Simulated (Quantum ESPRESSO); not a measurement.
# PbF2 (Fluorocronite): functionals and potentials for phonons, part 3 of 5

How much do the vibrations of PbF2 (Fluorocronite) move from one level of theory to another?

Quantum ESPRESSO 7.5; DFT LDA, scalar-relativistic, plane waves, PseudoDojo norm-conserving pseudopotentials.

So far, mean static dielectric tensor (ions relaxed, fixed cell): step 6 (zone-centre analysis) 22.3.

The database entry behind the starting cell differs from later determinations by our own check (0.1 to 0.3 % short, probably kX units), so it need not match the best structure at ambient conditions.

## Step 9: Self-consistent run for the response, PBE, PseudoDojo NC

Level of this step: DFT PBE, scalar-relativistic, plane waves, PseudoDojo norm-conserving pseudopotentials (Quantum ESPRESSO).

Input file scf.in:

```
&CONTROL
  calculation = 'scf'
  prefix      = 'x'
  outdir      = './tmp'
  pseudo_dir  = './pseudo'
  tprnfor     = .true.
  tstress     = .true.
/
&SYSTEM
  ibrav       = 2
  celldm(1)   = 11.33851219
  nat         = 3
  ntyp        = 2
  ecutwfc     = 84.0
  occupations = 'fixed'
  nbnd        = 16
/
&ELECTRONS
  conv_thr         = 1.0d-12
  mixing_beta      = 0.7
  electron_maxstep = 100
/
ATOMIC_SPECIES
 Pb    207.2000  Pb.upf
 F      18.9984  F.upf
ATOMIC_POSITIONS crystal
 Pb     0.000000000   0.000000000   0.000000000
 F      0.750000000   0.750000000   0.750000000
 F      0.250000000   0.250000000   0.250000000
K_POINTS automatic
 8 8 8 0 0 0
```

Command:

```
$ OMP_NUM_THREADS=1 mpirun -n 4 pw.x -nk 4 -in scf.in > scf.out
```

Output:

```text
[banners, grids, parts of the stress and lines that vanish by symmetry left out]
[banner, memory and clock lines left out]
Program PWSCF v.7.5

[...]
kinetic-energy cutoff     =      84.0000  Ry
     charge density cutoff     =     336.0000  Ry
     scf convergence threshold =      1.0E-12
[...]
Exchange-correlation= PBE
                           (   1   4   3   4   0   0   0)
[...]
48 Sym. Ops., with inversion, found
[...]
number of k points=    29
[...]
End of self-consistent calculation
[...]
highest occupied, lowest unoccupied level (ev):     4.7151    9.1466
!    total energy              =    -239.56846071 Ry
[...]
convergence has been achieved in  18 iterations
[...]
atom    1 type  1   force =    -0.00000000   -0.00000000    0.00000000
     atom    2 type  2   force =     0.00000000    0.00000000    0.00000000
     atom    3 type  2   force =     0.00000000    0.00000000    0.00000000
     Total force =     0.000000     Total SCF correction =     0.000000
[...]
total   stress  (Ry/bohr**3)                   (kbar)     P=       -0.04
[...]
XML data file, charge density, pseudopotentials, collected wavefunctions
```

Wall time 8.9 s (4 MPI ranks of AMD EPYC 9B45 (Zen 5), shared host).

Read from the output:

```yaml
pressure: -0.004 GPa
gap_on_the_k_mesh: 4.431 eV
```

## Step 10: Zone-centre response, PBE, PseudoDojo NC

It starts from a fresh copy of the ground state of step 9.

Input file ph.in:

```
phonons
&INPUTPH
  prefix = 'x'
  outdir = './tmp'
  fildyn = 'g.dyn'
  tr2_ph = 1.0d-18
  epsil  = .true.
/
0.000000000000 0.000000000000 0.000000000000
```

Command:

```
$ OMP_NUM_THREADS=1 mpirun -n 4 ph.x -nk 4 -in ph.in > ph.out
```

Output:

```text
[banners, grids, parts of the stress and lines that vanish by symmetry left out]
[banner, memory and clock lines left out]
Program PHONON v.7.5

[...]
Exchange-correlation= PBE
                           (   1   4   3   4   0   0   0)
[...]
kinetic-energy cut-off    =      84.0000  Ry
     charge density cut-off    =     336.0000  Ry
     convergence threshold     =      1.0E-18
[...]
Exchange-correlation= PBE
                           (   1   4   3   4   0   0   0)
[...]
q = (   0.0000000   0.0000000   0.0000000 )
     49 Sym.Ops. (with q -> -q+G )
     G cutoff = 1094.1873  (  38013 G-vectors)     FFT grid: ( 48, 48, 48)
     number of k points=    29
[...]
Mode symmetry, O_h (m-3m)  point group:
[...]
Dielectric constant
[...]
End of electric fields calculation
          Dielectric constant in cartesian axis
          (       3.271677913       0.000000000      -0.000000000 )
[...]
Effective charges Sum: Mean:        0.00049
[...]
Effective charges (d Force / dE) in cartesian axis with asr applied:
           atom    1  Pb    Mean Z*:        3.14822
[...]
atom    2  F     Mean Z*:       -1.57411
[...]
atom    3  F     Mean Z*:       -1.57411
[...]
q = (    0.000000000   0.000000000   0.000000000 )
[...]
freq (    1) =      -0.044006 [THz] =      -1.467895 [cm-1]
     freq (    2) =      -0.044006 [THz] =      -1.467895 [cm-1]
     freq (    3) =      -0.044006 [THz] =      -1.467895 [cm-1]
     freq (    4) =       3.010453 [THz] =     100.417918 [cm-1]
     freq (    5) =       3.010453 [THz] =     100.417918 [cm-1]
     freq (    6) =       3.010453 [THz] =     100.417918 [cm-1]
     freq (    7) =       7.142971 [THz] =     238.263863 [cm-1]
     freq (    8) =       7.142971 [THz] =     238.263863 [cm-1]
     freq (    9) =       7.142971 [THz] =     238.263863 [cm-1]
[...]
Mode symmetry, O_h (m-3m)  point group:
     freq (   1-   3) =         -1.5  [cm-1]   --> T_1u G_15  G_4- I
     freq (   4-   6) =        100.4  [cm-1]   --> T_1u G_15  G_4- I
     freq (   7-   9) =        238.3  [cm-1]   --> T_2g G_25' G_5+ R
```

Elapsed: 2.5 min, on 4 MPI ranks.

This step gave:

| Quantity | Value |
| --- | --- |
| miss of the charge sum rule | 4.80e-4 e |
| largest acoustic frequency at the zone centre before the sum rule | -1.47 cm⁻¹ |
| highest optical zone-centre mode (no LO-TO term) | 238.3 cm⁻¹ |
| lowest optical zone-centre mode | 100.4 cm⁻¹ |
| mean high-frequency dielectric constant | 3.272 |
| largest Born charge in size (third of the trace) | 3.148 e |

Born charge (rows field, columns displacement), before the sum rule (e), principal values of the symmetric part by kind of site:

```csv
atom,atoms with these values,low,middle,high,mean
Pb1,1,3.15,3.15,3.15,3.15
F2,2,-1.57,-1.57,-1.57,-1.57
```

In full for F2:

```
-1.57  0.00  0.00
 0.00 -1.57  0.00
 0.00  0.00 -1.57
```

The acoustic modes at Γ come out as far as 1.5 cm⁻¹ from zero, where they should vanish, a small numerical error; the Born charges miss their sum rule by 4.8e-4 e, which is good.

## Step 11: Modes with the sum rule, PBE, PseudoDojo NC

Input file dynmat.in:

```
&INPUT
  fildyn = 'g.dyn'
  asr    = 'simple'
  fileig = 'dynmat.eig'
  lperm  = .true.
/
```

Command:

```
$ dynmat.x -in dynmat.in > dynmat.out
```

Output:

```text
[banners, grids, parts of the stress and lines that vanish by symmetry left out]
[banner, memory and clock lines left out]
Program DYNMAT v.7.5

     Reading Dynamical Matrix from file g.dyn
     ...Force constants read
     ...epsilon and Z* read
     A direction for q was not specified:TO-LO splitting will be absent

     Polarizability (A^3 units)
     multiply by 0.569079 for Clausius-Mossotti correction
         9.762218   -0.000000   -0.000000
         0.000000    9.762218    0.000000
[...]
IR activities are in (D/A)^2/amu units

# mode   [cm-1]    [THz]      IR
    1     -0.00   -0.0000    0.0000
    2     -0.00   -0.0000    0.0000
[...]
8    238.29    7.1436    0.0000
    9    238.29    7.1436    0.0000

Electronic dielectric permittivity tensor (relative, adimensional)
[...]
... with zone-center polar mode contributions
[...]
-0.000000   31.140080    0.000000
        -0.000000    0.000000   31.140080

[end of the log left out, with the tail of the file of modes that dynmat.x writes under the same name]
```

Elapsed: 0.55 s, on 1 thread.

Numbers from this step:

```
lowest optical zone-centre mode : 100.5 cm⁻¹
mean static dielectric constant : 31.14
```

Unit eigenvectors of the mass-weighted matrix after the sum rule; no LO-TO term. The modes at Γ (shares of kinetic energy by element, %):

```csv
mode,frequency (cm⁻¹),symmetry,Pb %,F %
1,0.0,acoustic,85,15
2,0.0,acoustic,85,15
3,0.0,acoustic,85,15
4,100.5,T1u,15,85
5,100.5,T1u,15,85
6,100.5,T1u,15,85
7,238.3,T2g,0,100
8,238.3,T2g,0,100
9,238.3,T2g,0,100
```

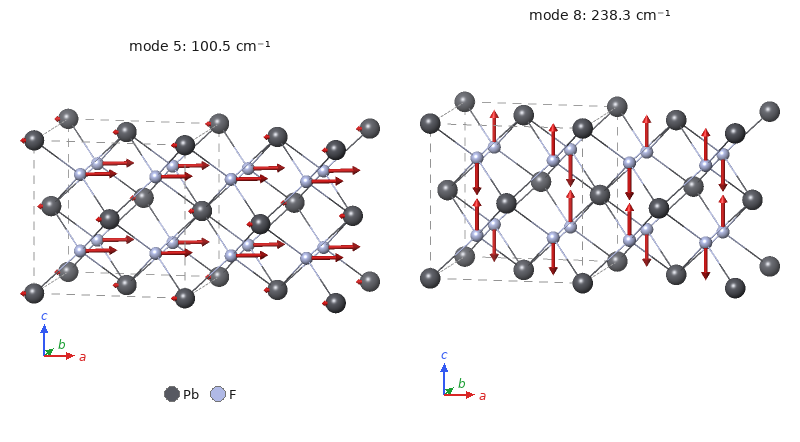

Displacement patterns of modes 5 and 8 at Γ; arrows are exaggerated. 2×1×1 conventional cells are drawn. Some periodic images of atoms are drawn too.

With PBE and PseudoDojo NC the highest optical mode lies at 238 cm⁻¹, -9.0 % from the first level, in a cell 10.1 % larger.

## Step 12: A frozen mode, PBE, PseudoDojo NC

The atoms are moved along one mode, by 0.015 Å at most in any Cartesian component, and the restoring forces give its frequency without the response code: a check of the response kernel of this functional.

Input file frozen.in:

```
&CONTROL
  calculation = 'scf'
  prefix      = 'x'
  outdir      = './tmp'
  pseudo_dir  = './pseudo'
  tprnfor     = .true.
/
&SYSTEM
  ibrav       = 2
  celldm(1)   = 11.33851219
  nat         = 3
  ntyp        = 2
  ecutwfc     = 84.0
  occupations = 'fixed'
  nbnd        = 16
/
&ELECTRONS
  conv_thr         = 1.0d-11
  mixing_beta      = 0.7
  electron_maxstep = 100
/
ATOMIC_SPECIES
 Pb    207.2000  Pb.upf
 F      18.9984  F.upf
ATOMIC_POSITIONS crystal
 Pb     0.000000000   0.000000000   0.000000000
 F      0.747347727   0.752652273   0.747652342
 F      0.252652273   0.247347727   0.252347658
K_POINTS automatic
 8 8 8 0 0 0
```

Command:

```
$ OMP_NUM_THREADS=1 mpirun -n 4 pw.x -nk 4 -in frozen.in > frozen.out
```

Output:

```text
[banner, memory and clock lines left out]
Program PWSCF v.7.5

     G-vector sticks info

     bravais-lattice index     =            2
     lattice parameter (alat)  =      11.3385  a.u.
     unit-cell volume          =     364.4251 (a.u.)^3
     number of atoms/cell      =            3
     number of atomic types    =            2
     number of electrons       =        28.00
     number of Kohn-Sham states=           16
     kinetic-energy cutoff     =      84.0000  Ry
     charge density cutoff     =     336.0000  Ry
     scf convergence threshold =      1.0E-11
     mixing beta               =       0.7000
     number of iterations used =            8  plain     mixing
     Exchange-correlation= PBE
                           (   1   4   3   4   0   0   0)

     celldm(1)=  11.338512  celldm(2)=   0.000000  celldm(3)=   0.000000
     celldm(4)=   0.000000  celldm(5)=   0.000000  celldm(6)=   0.000000

     crystal axes: (cart. coord. in units of alat)
               a(1) = (  -0.500000   0.000000   0.500000 )
               a(2) = (   0.000000   0.500000   0.500000 )
               a(3) = (  -0.500000   0.500000   0.000000 )

     reciprocal axes: (cart. coord. in units 2 pi/alat)
               b(1) = ( -1.000000 -1.000000  1.000000 )
               b(2) = (  1.000000  1.000000  1.000000 )
               b(3) = ( -1.000000  1.000000 -1.000000 )

     PseudoPot. # 1 for Pb read from file:
     ./pseudo/Pb.upf
     Pseudo is Norm-conserving + core correction, Zval = 14.0
     Using radial grid of 1678 points,  6 beta functions with:
                l(1) =   0
                l(2) =   0
                l(3) =   1
                l(4) =   1
                l(5) =   2
                l(6) =   2

     PseudoPot. # 2 for F  read from file:
     ./pseudo/F.upf
     Pseudo is Norm-conserving + core correction, Zval =  7.0
     Using radial grid of  832 points,  5 beta functions with:
                l(1) =   0
                l(2) =   0
                l(3) =   1
                l(4) =   1
                l(5) =   2

     atomic species   valence    mass     pseudopotential
     Pb               14.00   207.20000     Pb( 1.00)
     F                 7.00    18.99840     F ( 1.00)

      2 Sym. Ops., with inversion, found

   Cartesian axes

     site n.     atom                  positions (alat units)
         1        Pb     tau(   1) = (   0.0000000   0.0000000   0.0000000  )
         2        F      tau(   2) = (  -0.7475000   0.7501523   0.7500000  )
         3        F      tau(   3) = (  -0.2525000   0.2498477   0.2500000  )

     number of k points=   260

     Number of k-points >= 100: set verbosity='high' to print them.

     Dense  grid:    38013 G-vectors     FFT dimensions: (  48,  48,  48)

     Initial potential from superposition of free atoms

     starting charge      27.9978, renormalised to      28.0000
     Starting wfcs are   17 randomized atomic wfcs

     per-process dynamical memory:   108.2 Mb

     Self-consistent Calculation

     iteration #  1     ecut=    84.00 Ry     beta= 0.70
     Davidson diagonalization with overlap
     ethr =  1.00E-02,  avg # of iterations =  2.0

     total energy              =    -239.32019170 Ry
     estimated scf accuracy    <       0.50794630 Ry

     iteration #  2     ecut=    84.00 Ry     beta= 0.70
     Davidson diagonalization with overlap
     ethr =  1.81E-03,  avg # of iterations =  3.0

     total energy              =    -239.42604615 Ry
     estimated scf accuracy    <       0.70261477 Ry

     iteration #  3     ecut=    84.00 Ry     beta= 0.70
     Davidson diagonalization with overlap
     ethr =  1.81E-03,  avg # of iterations =  2.0

     total energy              =    -239.56733595 Ry
     estimated scf accuracy    <       0.00320720 Ry

     iteration #  4     ecut=    84.00 Ry     beta= 0.70
     Davidson diagonalization with overlap
     ethr =  1.15E-05,  avg # of iterations =  4.0

     total energy              =    -239.56844532 Ry
     estimated scf accuracy    <       0.00097896 Ry

     iteration #  5     ecut=    84.00 Ry     beta= 0.70
     Davidson diagonalization with overlap
     ethr =  3.50E-06,  avg # of iterations =  1.1

     total energy              =    -239.56831765 Ry
     estimated scf accuracy    <       0.00026649 Ry

     iteration #  6     ecut=    84.00 Ry     beta= 0.70
     Davidson diagonalization with overlap
     ethr =  9.52E-07,  avg # of iterations =  2.1

     total energy              =    -239.56839431 Ry
     estimated scf accuracy    <       0.00003245 Ry

     iteration #  7     ecut=    84.00 Ry     beta= 0.70
     Davidson diagonalization with overlap
     ethr =  1.16E-07,  avg # of iterations =  1.0

     total energy              =    -239.56839278 Ry
     estimated scf accuracy    <       0.00000697 Ry

     iteration #  8     ecut=    84.00 Ry     beta= 0.70
     Davidson diagonalization with overlap
     ethr =  2.49E-08,  avg # of iterations =  2.6

     total energy              =    -239.56839481 Ry
     estimated scf accuracy    <       0.00000032 Ry

     iteration #  9     ecut=    84.00 Ry     beta= 0.70
     Davidson diagonalization with overlap
     ethr =  1.13E-09,  avg # of iterations =  2.0

     total energy              =    -239.56839486 Ry
     estimated scf accuracy    <          4.7E-09 Ry

     iteration # 10     ecut=    84.00 Ry     beta= 0.70
     Davidson diagonalization with overlap
     ethr =  1.67E-11,  avg # of iterations =  3.5

     total energy              =    -239.56839486 Ry
     estimated scf accuracy    <          3.9E-10 Ry

     iteration # 11     ecut=    84.00 Ry     beta= 0.70
     Davidson diagonalization with overlap
     ethr =  1.41E-12,  avg # of iterations =  2.3

     total energy              =    -239.56839486 Ry
     estimated scf accuracy    <          2.3E-11 Ry

     iteration # 12     ecut=    84.00 Ry     beta= 0.70
     Davidson diagonalization with overlap
     ethr =  1.00E-13,  avg # of iterations =  2.6

     End of self-consistent calculation

     Number of k-points >= 100: set verbosity='high' to print the bands.

     highest occupied, lowest unoccupied level (ev):     4.7291    9.1454

!    total energy              =    -239.56839486 Ry
     estimated scf accuracy    <          1.8E-12 Ry

     The total energy is the sum of the following terms:
     one-electron contribution =     -81.01570085 Ry
     hartree contribution      =      59.60992707 Ry
     xc contribution           =     -62.14030203 Ry
     ewald contribution        =    -156.02231905 Ry

     convergence has been achieved in  12 iterations

     Forces acting on atoms (cartesian axes, Ry/au):

     atom    1 type  1   force =     0.00000000    0.00000000    0.00000000
     atom    2 type  2   force =    -0.00231528   -0.00014098    0.00000479
     atom    3 type  2   force =     0.00231528    0.00014098   -0.00000479

     Total force =     0.003280     Total SCF correction =     0.000000

     XML data file, charge density, pseudopotentials, collected wavefunctions
```

Wall time 40 s (4 MPI ranks); 2.7 min of CPU time.

This step gave:

```
gap on the k-mesh              : 4.416 eV
frequency from the forces      : 238.3 cm⁻¹
frequency from linear response : 238.3 cm⁻¹
```

The forces give 238.3 cm⁻¹ against 238.3 cm⁻¹ from linear response after the sum rule.

## Step 13: A frozen mode, PBE, PseudoDojo NC

The atoms are moved along one mode, by 0.015 Å at most in any Cartesian component, and the restoring forces give its frequency without the response code: a check of the response kernel of this functional.

Changes to frozen.in since step 12:

```diff
@@ -25,5 +25,5 @@
 ATOMIC_POSITIONS crystal
- Pb     0.000000000   0.000000000   0.000000000
- F      0.747347727   0.752652273   0.747652342
- F      0.252652273   0.247347727   0.252347658
+ Pb     0.000127541  -0.000437039  -0.000479945
+ F      0.749304485   0.752382895   0.752617037
+ F      0.249304485   0.252382895   0.252617037
 K_POINTS automatic
```

Output:

```text
[banners, grids, parts of the stress and lines that vanish by symmetry left out]
[banner, memory and clock lines left out]
Program PWSCF v.7.5

[...]
kinetic-energy cutoff     =      84.0000  Ry
     charge density cutoff     =     336.0000  Ry
     scf convergence threshold =      1.0E-11
[...]
Exchange-correlation= PBE
                           (   1   4   3   4   0   0   0)
[...]
number of k points=   260
[...]
End of self-consistent calculation
[...]
highest occupied, lowest unoccupied level (ev):     4.7154    9.1467
!    total energy              =    -239.56844329 Ry
[...]
convergence has been achieved in  14 iterations
[...]
atom    1 type  1   force =    -0.00031712    0.00082436    0.00027840
     atom    2 type  2   force =     0.00017117   -0.00041703   -0.00015355
     atom    3 type  2   force =     0.00014596   -0.00040733   -0.00012485
     Total force =     0.001135     Total SCF correction =     0.000001

     XML data file, charge density, pseudopotentials, collected wavefunctions
```

Elapsed: 46 s, on 4 MPI ranks.

This step gave:

- gap on the k-mesh: 4.431 eV
- frequency from the forces: 100.6 cm⁻¹
- frequency from linear response: 100.5 cm⁻¹

The forces give 100.6 cm⁻¹ against 100.5 cm⁻¹ from linear response after the sum rule.

[end of part 3 of 5]

[Host names and launcher messages were left out of these logs when they were recorded.]

[Logs are printed without paths, hosts, clocks, repeated set-up lines and the standing remarks that a program may print on its own settings, such as how far it seeks lower states.]

[Hosts, paths, dates, database ids (printed as entryN), source tags and the programs' standing remarks are cut or masked in the printed files.]
